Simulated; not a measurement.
# TiAl: 7 runs along one coordinate

System: TiAl (P4/mmm, 2 atoms in the cell).
Method: Kohn-Sham DFT of a periodic cell, PBEsol, all-electron LAPW, scalar-relativistic, no spin polarisation.

The 7 runs differ only in the geometry, by an even scaling of the cell at fixed fractional positions. The structure derives from an entry of the Crystallography Open Database.

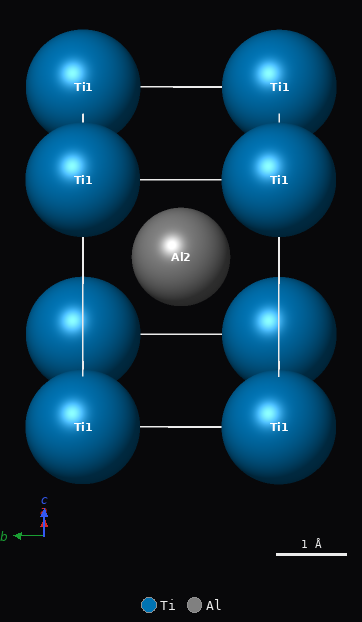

Figure 1. The structure of run 4 (spheres-only view of the cell of the calculation, seen at an oblique angle; atoms are numbered from 1 in the order of the input). An atom can appear more than once, as a periodic image.

### Input of run 4
```yaml
crystal:
  lattice:
    - [2.8373, 0.0, 0.0]
    - [0.0, 2.8373, 0.0]
    - [0.0, 0.0, 4.0591]
  atoms:
    - { symbol: Ti, position: [0.0, 0.0, 0.0] }
    - { symbol: Al, position: [0.5, 0.5, 0.5] }
kpoints:
  mp_grid: { grid: [9, 9, 7] }
scf:
  occupations: { method: fermi_dirac, width: 0.05 }
hamiltonian:
  xc: pbesol
  pseudopotentials: { kind: all_electron, lapw: { basis_error: 0.0005 } }
output:
  forces: true
  stress: true
  eigenvalues: true
```

Command:
```bash
dft run input.yaml --threads 1 --pin off --max-ram 3072MiB --backend cpu --events-out ev --progress --plain --runs-dir out
```

Run 5 differs from it as follows:
```diff
-    - [2.8373, 0.0, 0.0]
-    - [0.0, 2.8373, 0.0]
-    - [0.0, 0.0, 4.0591]
+    - [2.8560906138, 0.0, 0.0]
+    - [0.0, 2.8560906138, 0.0]
+    - [0.0, 0.0, 4.0859822404]
```

### Results, with one run withheld

```csv
run,volume per atom (Å³),"free energy per atom, from the lowest run given (meV)",pressure (GPa)
1,15.358,4.22,3.44
2,15.685,0.00,0.74
3,16.012,1.03,−1.71
4,16.338,6.81,−3.92
5,16.665,?,?
6,16.992,30.79,−7.71
7,17.319,48.20,−9.34
```

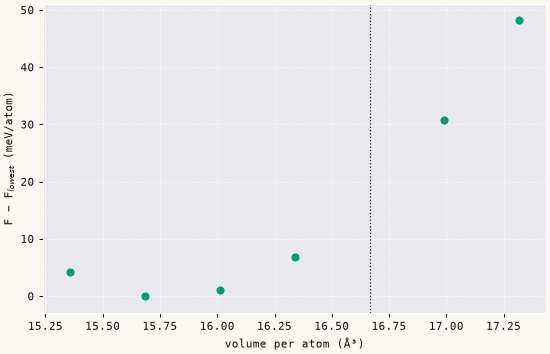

Figure 2. Free energy per atom of the runs given; the dotted line marks run 5.

Fit the runs given and predict run 5.

A cubic polynomial in V^(−2/3) (the Birch–Murnaghan form), fitted to the 6 runs given, misses them by at most 0.01 meV per atom. With x = V^(−2/3) − 0.15581 Å⁻², it reads F = 5.0105 − 3328.5 x + 5.2932e+05 x² + 31523 x³ (meV per atom). At run 5 it gives 16.87 meV per atom, and the run itself gives 16.86. The slope of the fit gives a pressure −dF/dV of −5.91 GPa there, and the run prints −5.91 GPa. The fit has its minimum at 15.780 Å³ per atom, where V d²F/dV² gives 121 GPa. Cell shape and fractional positions are held, so this is the stiffness under even scaling; the relaxed bulk modulus wasn't computed.

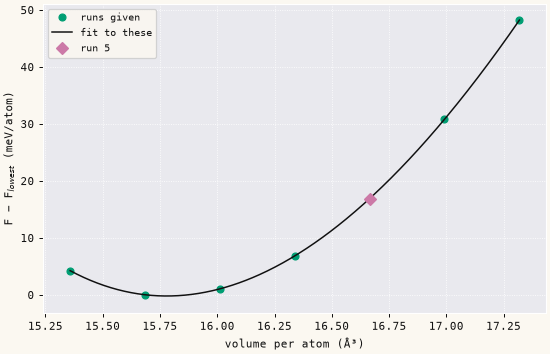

Figure 3. The fit and the withheld run.

### Output, shortened to warnings, some set-up lines, iterations and results (run 5)
```
Basis set: ecut = 243.87384783819272 eV, 295 PW (Γ), exchange–correlation at level 2
Symmetry: 16 space group operations
k-points: 60 of 567
Initial density: superposition of atomic densities (chi_scale 0.1, normalization cell, long waves kept (reshape's long-wave potential 0.00 eV rms))
[...]
SCF iter   1: F=—  HF=-29803.136077 eV  |F-HF|=—  |Δ(HF+E_count)|=         —  Δρ=2.02e-2  dr2=1.76e-1  ethr=7.66e-4  ⟨swp⟩=2.7  Hψ=6788  notcnv=0
SCF iter   2: F=—  HF=-29803.016910 eV  |F-HF|=—  |Δ(HF+E_count)|=   1.19e-1  Δρ=1.49e-2  dr2=2.23e-1  ethr=7.66e-4  ⟨swp⟩=2.5  Hψ=3054  notcnv=0
SCF iter   3: F=—  HF=-29802.999197 eV  |F-HF|=—  |Δ(HF+E_count)|=   1.77e-2  Δρ=1.33e-2  dr2=1.51e-1  ethr=7.66e-4  ⟨swp⟩=3.0  Hψ=3287  notcnv=0
SCF iter   4: F=—  HF=-29802.943132 eV  |F-HF|=—  |Δ(HF+E_count)|=   5.61e-2  Δρ=2.86e-3  dr2=2.63e-3  ethr=1.14e-5  ⟨swp⟩=2.0  Hψ=4923  notcnv=0
SCF iter   5: F=—  HF=-29802.942865 eV  |F-HF|=—  |Δ(HF+E_count)|=         —  Δρ=3.11e-4  dr2=8.07e-5  ethr=1.14e-5  ⟨swp⟩=2.0  Hψ=2756  notcnv=0
SCF iter   6: F=—  HF=-29802.942805 eV  |F-HF|=—  |Δ(HF+E_count)|=   5.95e-5  Δρ=5.57e-5  dr2=1.39e-6  ethr=3.51e-7  ⟨swp⟩=2.8  Hψ=2835  notcnv=0
SCF iter   7: F=-29802.942806 eV  HF=-29802.942806 eV  |F-HF|=2.35e-9  |Δ(HF+E_count)|=   3.46e-7  Δρ=8.16e-6  dr2=2.01e-8  ethr=6.02e-9  ⟨swp⟩=2.6  Hψ=2812  notcnv=0
SCF 1 converged in 7 iterations: F = -29802.942806 eV  dr2 = 2.01e-8
SCF converged after 7 iterations
Free energy (F): -29802.942806 eV
Harris-Foulkes:  -29802.942806 eV  (|F-HF|=2.35e-9)
Internal energy: -29802.925936 eV  (E = F + TS)
E sigma→0 (E₀):  -29802.934371 eV
Entropy (-TS):   -0.016869 eV (-8.435 meV/atom)
Fermi energy:    11.680206 eV
--- Per-component energies (eV) ---
  E_band       = -646.821558
  E_kinetic    = 30032.072668
  E_xc         = -1615.743276
  E_electrostatic = -58219.255329  (all electrons and nuclei)
  E_smearing   = -0.016869  (= −TS)
  E_closure    = 0.000000  (closes the sum)
  E_atoms      = -29790.843840  (free atoms, spherical and without spin; not in F)
  Σ components = -29802.942806   (vs F -29802.942806, Δ=0.00e0)
  Basis errors (estimates in eV, not in F): energy 4.7e-5 per atom: plane waves 2.5e-5 (1.3e-5 summed), levels above the bands 5.2e-40, relativity 8.9e-9, radial functions 2.2e-5, core shells 3.6e-8; eigenvalues (radial functions only) 7.5e-7; not estimated: angular momenta, meshes, grids; target …
--- Forces (eV/Å), atoms counted from 1 ---
  atom   1  Ti     0.00000000    -0.00000000     0.00000000
  atom   2  Al    -0.00000000    -0.00000000     0.00000000
  max |Σ_I F_I| component: 3.67e-31 eV/Å
--- Stress (GPa, compression-positive) ---
       -6.245003       0.000000       0.000000
        0.000000      -6.245003       0.000000
        0.000000       0.000000      -5.242538
  P = ⅓ Tr σ = -5.9108 GPa (-59.108 kbar)
```

Timing: 6 timed runs behind this (PBEsol single point; inputs of 2 atoms) took 7.7 to 8.2 s of wall time each (median 7.9 s), on one thread of Arm Neoverse V2. The hosts were shared, so the times are rough. The program was a development build.
